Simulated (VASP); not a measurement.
# SnSe₂: infrared lines

SnSe₂, trigonal, space group P3̄m1 (No. 164), a = 3.804 Å and c = 5.893 Å. Zone-centre modes computed with LDA in VASP, at the computed lattice constants. Each line is drawn with a width of 10 cm⁻¹, chosen for the plot; the lines are those of transverse modes, and the longitudinal ones of polar modes lie higher.

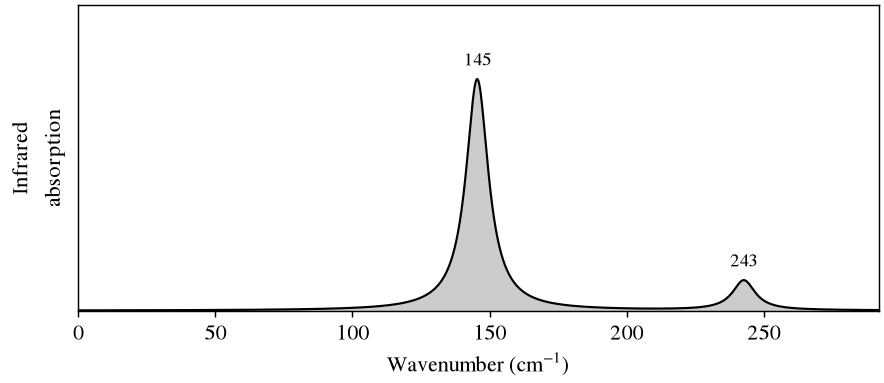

## Read from the plot

1. At which wavenumber is the strongest infrared line?
2. How many lines does the infrared spectrum show, counting those above 3 % of the strongest?

## Answers

1. 145.5 cm⁻¹.
2. Two, although there are 6 optical modes at the zone centre.

| frequency (cm⁻¹) | modes | infrared (strongest = 100) |
| --- | --- | --- |
| 127.3 | 2 | 0 |
| 145.5 | 2 | 100 |
| 181.1 | 1 | 0 |
| 242.7 | 1 | 13 |

Run time: 9.7 min on 4 MPI ranks of Intel Xeon Platinum 8375C at 2.90GHz (Ice Lake), shared host (VASP, DFPT phonons and dielectric response, LDA, SnSe2, 3 atoms, k-mesh 10×10×6, cutoff 450 eV).
